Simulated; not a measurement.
# BSiH₅ (singlet): correlated methods under varied settings at distance B1–H4 along a hydrogen transfer = 1.603 Å

What do other methods and options give for BSiH₅ (singlet) at this geometry, and how long do they take?

Computed with an electronic-structure code, Gaussian basis. Level: the settings change from run to run.

6 further runs of the same task are left out: 1 for a mislabelled method, 4 that didn't finish, 1 set aside as unsound or not needed.

### 1 What is computed

The geometry derives from fragments relaxed apart (PBE0/def2-TZVP) and kept rigid, so it is no stationary point. A hydrogen atom is moved between rigid fragments.

7 atoms, charge 0, spin multiplicity 1.

Atoms are counted from 1 here; the program's logs count them from 0.

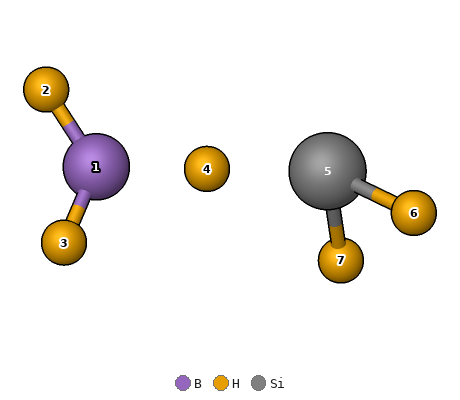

The geometry (boron purple, hydrogen amber, silicon grey); atoms are numbered from 1 in the order of the file.

### 2 CISD/cc-pVDZ

The input, in.yaml:

```yaml
crystal:
  periodic: [false, false, false]
  atoms:
    - {symbol: B, position_ang: [-2.332621, 0.040114, 0.000000]}
    - {symbol: H, position_ang: [-2.929354, 1.073685, 0.000000]}
    - {symbol: H, position_ang: [-2.929354, -0.993457, 0.000000]}
    - {symbol: H, position_ang: [-0.729621, 0.040114, 0.000000]}
    - {symbol: Si, position_ang: [1.017379, 0.040114, 0.000000]}
    - {symbol: H, position_ang: [1.629560, -0.834170, 1.090012]}
    - {symbol: H, position_ang: [1.629560, -0.834170, -1.090012]}
basis:
  gaussian: {orbitals: cc-pVDZ}
correlation: {active_space: {ras: {orbitals: [6, 0, 45], electrons: 12, max_holes: 2, max_particles: 2}, fixed_orbitals: true}}
scf: {lower_state_search: light}
output: {forces: true}
```

Command:

```bash
$ dft run in.yaml --threads 1 --pin off --events-out ev --progress --plain --max-ram 2393MiB
```

Output:

```text
Functional definition: HF
  name "HF"
  cite "Fock, Z. Phys. 61, 126 (1930) doi:10.1007/BF01340294"
  parent pbe
  exchange = exact_x
  correlation = 0
530 factors; integrals over basis functions are off by at most 1.5e-3 eV
mean field evaluation 1: about -8607.0802 eV, gradient 1.4e1 eV
mean field evaluation 2: about -8607.0814 eV, gradient 1.4e1 eV
mean field evaluation 4: about -8608.2366 eV, gradient 1.4e0 eV
mean field evaluation 8: about -8608.2513 eV, gradient 4.9e-4 eV
mean field -8608.25128621 eV, -316.3473998860 hartree, gradient 2.1e-6 eV, S^2 0.000000; 0 other end points of the search recorded, 0 dependent functions left out
reference -8608.25128621 eV, -316.3473998860 hartree; 12, 12 occupied and 45, 45 virtual orbitals, 530 factors
state -8614.31834389 eV, -316.5703601432 hartree
the calculation of the forces begins
Total energy: -8614.31834389 eV, -316.5703601432 hartree
Atom 0 at    -2.332621     0.040114     0.000000 Å, force     2.134653    -0.558051    -0.000000 eV/Å
Atom 1 at    -2.929354     1.073685     0.000000 Å, force     0.362629     0.403432     0.000000 eV/Å
Atom 2 at    -2.929354    -0.993457     0.000000 Å, force     0.132139    -0.304342    -0.000000 eV/Å
Atom 3 at    -0.729621     0.040114     0.000000 Å, force    -3.399564     0.062585    -0.000000 eV/Å
Atom 4 at     1.017379     0.040114     0.000000 Å, force     1.796278     0.778113     0.000000 eV/Å
Atom 5 at     1.629560    -0.834170     1.090012 Å, force    -0.513067    -0.190869     0.161541 eV/Å
Atom 6 at     1.629560    -0.834170    -1.090012 Å, force    -0.513067    -0.190869    -0.161541 eV/Å
Dipole moment:    -0.506603    -0.009752     0.000000 e Å
```

It took 3.2 s on 1 thread of Arm Neoverse V1, shared host; peak memory 0.27 GiB.

From the report: 53,881 determinants.

### 3 BCCD on RHF/STO-3G

Edit in.yaml of step 2 so:

```diff
@@ -11,5 +11,4 @@
 basis:
-  gaussian: {orbitals: cc-pVDZ}
-correlation: {active_space: {ras: {orbitals: [6, 0, 45], electrons: 12, max_holes: 2, max_particles: 2}, fixed_orbitals: true}}
-scf: {lower_state_search: light}
-output: {forces: true}
+  gaussian: {orbitals: STO-3G}
+magnetization: {spin_polarized: false}
+correlation: {method: bccd, electrons: valence}
```

Launched as before.

Output:

```text
Functional definition: HF
  name "HF"
  cite "Fock, Z. Phys. 61, 126 (1930) doi:10.1007/BF01340294"
  parent pbe
  exchange = exact_x
  correlation = 0
221 factors; integrals over basis functions are off by at most 3.8e-5 eV
mean field evaluation 1: about -8506.3560 eV, gradient 1.3e1 eV
mean field evaluation 2: about -8506.3694 eV, gradient 1.3e1 eV
mean field evaluation 4: about -8507.5341 eV, gradient 1.0e0 eV
mean field evaluation 8: about -8507.5415 eV, gradient 3.4e-4 eV
mean field evaluation 16: about -8507.5415 eV, gradient 1.9e-6 eV
mean field -8507.54147348 eV, -312.6463825315 hartree, gradient 1.9e-6 eV, S^2 0.000000; 0 other end points of the search recorded, 0 dependent functions left out; unrestricted orbitals would lower it
6 core orbitals not correlated: weight in the atoms' cores, before any rotation towards them, 1.000 or more for the frozen orbitals, at most 0.000 for the correlated occupied ones
reference -8507.54147348 eV, -312.6463825315 hartree; 6, 6 occupied and 7, 7 virtual orbitals, 221 factors
second order -2.34396424 eV of doubles, -0.00000000 eV of singles
cycle   1  -3.05440109 eV  change   -7.1e-1 eV  update   8.5e-2
cycle   2  -3.51850118 eV  change   -4.6e-1 eV  update   4.3e-2
cycle   3  -3.55592352 eV  change   -3.7e-2 eV  update   1.7e-2
cycle   4  -3.56317648 eV  change   -7.3e-3 eV  update   8.5e-3
cycle   5  -3.56315310 eV  change    2.3e-5 eV  update   3.3e-3
cycle   6  -3.56127030 eV  change    1.9e-3 eV  update   1.1e-3
cycle   7  -3.56101282 eV  change    2.6e-4 eV  update   3.9e-4
cycle   8  -3.56130494 eV  change   -2.9e-4 eV  update   1.9e-4
cycle   9  -3.56137313 eV  change   -6.8e-5 eV  update   8.4e-5
cycle  10  -3.56128922 eV  change    8.4e-5 eV  update   2.7e-5
cycle  11  -3.56128824 eV  change    9.8e-7 eV  update   8.9e-6
Total energy: -8511.10276172 eV, -312.7772574605 hartree
```

It took 0.24 s on 1 thread of Arm Neoverse V1, shared host.

From the report: correlation -3.5613 eV; largest double amplitude 0.22.

### 4 CCSD(T) on UHF/6-31G

Edit in.yaml of step 3 so:

```diff
@@ -11,4 +11,4 @@
 basis:
-  gaussian: {orbitals: STO-3G}
-magnetization: {spin_polarized: false}
-correlation: {method: bccd, electrons: valence}
+  gaussian: {orbitals: 6-31G}
+magnetization: {spin_polarized: true, initial_magnetization: 0}
+correlation: {method: ccsd_t, electrons: valence}
```

Launched as before.

Output:

```text
Functional definition: HF
  name "HF"
  cite "Fock, Z. Phys. 61, 126 (1930) doi:10.1007/BF01340294"
  parent pbe
  exchange = exact_x
  correlation = 0
426 factors; integrals over basis functions are off by at most 2.6e-4 eV
mean field evaluation 1: about -8605.3458 eV, gradient 9.7e0 eV
mean field evaluation 2: about -8605.3430 eV, gradient 9.6e0 eV
mean field evaluation 4: about -8606.5082 eV, gradient 9.7e-1 eV
mean field evaluation 8: about -8606.5248 eV, gradient 1.3e-4 eV
mean field evaluation 16: about -8606.7215 eV, gradient 3.0e-2 eV
mean field evaluation 32: about -8606.7214 eV, gradient 9.8e-5 eV
mean field evaluation 64: about -8606.7207 eV, gradient 1.8e-1 eV
mean field evaluation 96: about -8604.6614 eV, gradient 4.5e0 eV
mean field evaluation 128: about -8605.5529 eV, gradient 2.3e0 eV
mean field evaluation 160: about -8606.7214 eV, gradient 4.6e-3 eV
mean field evaluation 192: about -8605.2561 eV, gradient 1.7e0 eV
mean field evaluation 224: about -8601.1008 eV, gradient 4.8e-4 eV
mean field evaluation 256: about -8605.3522 eV, gradient 1.5e-2 eV
mean field -8606.72143435 eV, -316.2911788672 hartree, gradient 1.9e-6 eV, S^2 0.581151; 5 other end points of the search recorded, 0 dependent functions left out
determinant -8606.72143435 eV, -316.2911788672 hartree, with singles and doubles -8610.54588239 eV, -316.4317247400 hartree
determinant -8605.35221132 eV, -316.2408608488 hartree, with singles and doubles -8609.09162843 eV, -316.3782818927 hartree
determinant -8605.07521902 eV, -316.2306815694 hartree, with singles and doubles -8609.24427682 eV, -316.3838916176 hartree
determinant -8606.52478059 eV, -316.2839519745 hartree, with singles and doubles -8610.63108585 eV, -316.4348559096 hartree
6 core orbitals not correlated: weight in the atoms' cores, before any rotation towards them, 1.000 or more for the frozen orbitals, at most 0.000 for the correlated occupied ones
reference -8606.72143435 eV, -316.2911788672 hartree; 6, 6 occupied and 20, 20 virtual orbitals, 426 factors
second order -2.72456553 eV of doubles, -0.00000000 eV of singles
cycle   1  -3.82531628 eV  change   -8.7e-4 eV  update   1.1e-2
cycle   2  -3.83306005 eV  change   -7.7e-3 eV  update   9.2e-3
cycle   3  -3.83911720 eV  change   -6.1e-3 eV  update   7.0e-3
cycle   4  -3.85226735 eV  change   -1.3e-2 eV  update   5.6e-3
cycle   5  -3.86641277 eV  change   -1.4e-2 eV  update   3.2e-3
cycle   6  -3.87334521 eV  change   -6.9e-3 eV  update   1.3e-3
cycle   7  -3.87504061 eV  change   -1.7e-3 eV  update   5.0e-4
cycle   8  -3.87464208 eV  change    4.0e-4 eV  update   2.5e-4
cycle   9  -3.87436717 eV  change    2.7e-4 eV  update   1.2e-4
cycle  10  -3.87437405 eV  change   -6.9e-6 eV  update   5.6e-5
cycle  11  -3.87441917 eV  change   -4.5e-5 eV  update   2.9e-5
cycle  12  -3.87443088 eV  change   -1.2e-5 eV  update   1.2e-5
perturbative correction -0.09792373 eV, -0.0035986306 hartree
Total energy: -8610.69378896 eV, -316.4371602065 hartree
```

It took 1.6 s on 1 thread of Arm Neoverse V1, shared host.

From the report: ⟨S²⟩ of the determinant 0.581 (pure singlet: 0.00); correlation -3.9724 eV; T1 0.072; largest double amplitude 0.17. The determinant is far from a pure spin state, so its energy mixes those of several spin states (harmless only where they are near-degenerate, as at dissociation).

### 5 CCSDTQ/STO-3G

Edit in.yaml of step 4 so:

```diff
@@ -11,4 +11,6 @@
 basis:
-  gaussian: {orbitals: 6-31G}
+  gaussian: {orbitals: STO-3G}
 magnetization: {spin_polarized: true, initial_magnetization: 0}
-correlation: {method: ccsd_t, electrons: valence}
+hamiltonian: {xc: {name: r2SCAN}}
+correlation: {method: ccsdtq, electrons: valence, diis_vectors: 2}
+scf: {omitted_lower_state_checks: [cluster_reference]}
```

The command is unchanged.

Output:

```text
Functional definition: r2SCAN
  name "r2SCAN"
  cite "Furness, Kaplan, Ning, Perdew & Sun, J. Phys. Chem. Lett. 11, 8208 (2020) doi:10.1021/acs.jpclett.0c02405"
  cite "Furness, Kaplan, Ning, Perdew & Sun, J. Phys. Chem. Lett. 11, 9248 (2020) doi:10.1021/acs.jpclett.0c03077"
  parent r2scan
  parameter k0 = 0.174
  parameter k1 = 0.065
  parameter a1 = 4.9479
  exchange = r2scan_x(k0 = k0, k1 = k1, a1 = a1)
  correlation = r2scan_c
these checks for a lower state are left out or cut short: cluster_reference
303 factors; integrals over basis functions are off by at most 3.2e-8 eV
mean field evaluation 1: about -8527.6197 eV, gradient 9.4e0 eV
mean field evaluation 2: about -8527.5505 eV, gradient 9.4e0 eV
mean field evaluation 4: about -8528.0268 eV, gradient 3.6e0 eV
mean field evaluation 8: about -8528.2241 eV, gradient 1.3e-2 eV
mean field evaluation 16: about -8528.2273 eV, gradient 2.1e-1 eV
mean field evaluation 32: about -8528.0769 eV, gradient 1.7e0 eV
mean field evaluation 64: about -8528.2273 eV, gradient 1.8e-1 eV
mean field -8528.22895648 eV, -313.4066335093 hartree, gradient 2.4e-6 eV, S^2 0.116818; 6 other end points of the search recorded, 0 dependent functions left out
6 core orbitals not correlated: weight in the atoms' cores, before any rotation towards them, 0.999 or more for the frozen orbitals, at most 0.000 for the correlated occupied ones
reference -8507.32945024 eV, -312.6385908214 hartree; 6, 6 occupied and 7, 7 virtual orbitals, 303 factors
second order -2.41220113 eV of doubles, -0.17598744 eV of singles
cycle   1  -3.21222479 eV  change   -6.2e-1 eV  update   8.0e-2
cycle   2  -3.63286083 eV  change   -4.2e-1 eV  update   4.2e-2
cycle   3  -3.70158585 eV  change   -6.9e-2 eV  update   2.3e-2
cycle   4  -3.73227172 eV  change   -3.1e-2 eV  update   1.8e-2
cycle   5  -3.76166497 eV  change   -2.9e-2 eV  update   1.6e-2
cycle   6  -3.77143625 eV  change   -9.8e-3 eV  update   1.3e-2
cycle   7  -3.78660599 eV  change   -1.5e-2 eV  update   1.1e-2
cycle   8  -3.79308292 eV  change   -6.5e-3 eV  update   8.3e-3
cycle   9  -3.79395510 eV  change   -8.7e-4 eV  update   6.1e-3
cycle  10  -3.79464790 eV  change   -6.9e-4 eV  update   4.6e-3
cycle  11  -3.79306029 eV  change    1.6e-3 eV  update   3.5e-3
cycle  12  -3.79118746 eV  change    1.9e-3 eV  update   2.3e-3
cycle  13  -3.78946472 eV  change    1.7e-3 eV  update   1.9e-3
cycle  14  -3.78810003 eV  change    1.4e-3 eV  update   1.6e-3
cycle  15  -3.78691453 eV  change    1.2e-3 eV  update   1.3e-3
cycle  16  -3.78512812 eV  change    1.8e-3 eV  update   1.2e-3
cycle  17  -3.78382711 eV  change    1.3e-3 eV  update   1.1e-3
cycle  18  -3.78269323 eV  change    1.1e-3 eV  update   8.6e-4
cycle  19  -3.78182677 eV  change    8.7e-4 eV  update   7.1e-4
cycle  20  -3.78162279 eV  change    2.0e-4 eV  update   4.9e-4
cycle  21  -3.78166678 eV  change   -4.4e-5 eV  update   3.3e-4
cycle  22  -3.78179371 eV  change   -1.3e-4 eV  update   2.5e-4
cycle  23  -3.78193214 eV  change   -1.4e-4 eV  update   1.9e-4
cycle  24  -3.78206769 eV  change   -1.4e-4 eV  update   1.6e-4
cycle  25  -3.78221853 eV  change   -1.5e-4 eV  update   1.5e-4
cycle  26  -3.78233363 eV  change   -1.2e-4 eV  update   1.3e-4
cycle  27  -3.78242328 eV  change   -9.0e-5 eV  update   1.1e-4
cycle  28  -3.78256989 eV  change   -1.5e-4 eV  update   1.0e-4
cycle  29  -3.78263892 eV  change   -6.9e-5 eV  update   8.9e-5
cycle  30  -3.78266439 eV  change   -2.5e-5 eV  update   9.1e-5
cycle  31  -3.78267288 eV  change   -8.5e-6 eV  update   6.3e-5
cycle  32  -3.78266532 eV  change    7.6e-6 eV  update   4.1e-5
cycle  33  -3.78266096 eV  change    4.4e-6 eV  update   3.7e-5
cycle  34  -3.78265639 eV  change    4.6e-6 eV  update   3.2e-5
cycle  35  -3.78265341 eV  change    3.0e-6 eV  update   2.1e-5
cycle  36  -3.78265057 eV  change    2.8e-6 eV  update   1.4e-5
cycle  37  -3.78264923 eV  change    1.3e-6 eV  update   1.4e-5
cycle  38  -3.78264894 eV  change    2.9e-7 eV  update   1.2e-5
cycle  39  -3.78264887 eV  change    7.4e-8 eV  update   9.3e-6
cycle  40  -3.78264922 eV  change   -3.5e-7 eV  update   6.3e-6
cycle  41  -3.78264965 eV  change   -4.4e-7 eV  update   6.1e-6
cycle  42  -3.78265042 eV  change   -7.7e-7 eV  update   5.5e-6
cycle  43  -3.78265115 eV  change   -7.3e-7 eV  update   4.5e-6
cycle  44  -3.78265207 eV  change   -9.2e-7 eV  update   3.6e-6
cycle  45  -3.78265264 eV  change   -5.7e-7 eV  update   3.8e-6
cycle  46  -3.78265344 eV  change   -8.0e-7 eV  update   3.4e-6
cycle  47  -3.78265395 eV  change   -5.1e-7 eV  update   2.3e-6
cycle  48  -3.78265462 eV  change   -6.7e-7 eV  update   2.0e-6
cycle  49  -3.78265525 eV  change   -6.3e-7 eV  update   2.1e-6
cycle  50  -3.78265587 eV  change   -6.3e-7 eV  update   2.1e-6
cycle  51  -3.78265625 eV  change   -3.8e-7 eV  update   1.4e-6
cycle  52  -3.78265654 eV  change   -2.8e-7 eV  update   1.3e-6
cycle   1  -3.78265706 eV  update   1.1e-6
cycle   2  -3.78265717 eV  change   -1.2e-7 eV  update   1.1e-6
cycle   3  -3.78265893 eV  change   -1.8e-6 eV  update   6.8e-7
cycle   4  -3.78265903 eV  change   -9.3e-8 eV  update   5.7e-7
Total energy: -8511.11210927 eV, -312.7776009767 hartree
Checks for a lower state left out: cluster_reference
```

Run time: 1.7 min. Hardware: 1 thread of Arm Neoverse V1, shared host; peak memory 0.52 GiB.

From the report: ⟨S²⟩ of the determinant 0.117 (pure singlet: 0.00); correlation -3.7827 eV; T1 0.040; largest double amplitude 0.25. The orbitals are Kohn-Sham ones, so correlation energy and T1 don't compare with those on Hartree-Fock orbitals.

### 6 The runs in one table

Where basis and cores are those of an earlier RCCSDT(Q)/cc-pVDZ run (-8615.2258 eV), and the state is the same kind, the miss against it is given.

| level | correlated | functions | energy (eV) | from RCCSDT(Q) (meV) | time |
| --- | --- | --- | --- | --- | --- |
| CISD/cc-pVDZ | outside noble gas | 57 | -8614.3183 | 907.5 | 3.2 s |
| BCCD on RHF/STO-3G | valence | 19 | -8511.1028 |  | 0.24 s |
| CCSD(T) on UHF/6-31G | valence | 32 | -8610.6938 |  | 1.6 s |
| CCSDTQ/STO-3G (on r2SCAN orbitals) | valence | 19 | -8511.1121 |  | 1.7 min |

### 7 Outcome

```
quantity                                        value
    runs                                            4
quickest                   BCCD on RHF/STO-3G, 0.24 s
 slowest  CCSDTQ/STO-3G (on r2SCAN orbitals), 1.7 min
```

In words: Total energies in different bases, with other cores or another treatment of relativity can't be set against each other. CCSDTQ/STO-3G (on r2SCAN orbitals) took 434 times as long as BCCD on RHF/STO-3G; the jobs differ in more than the method.
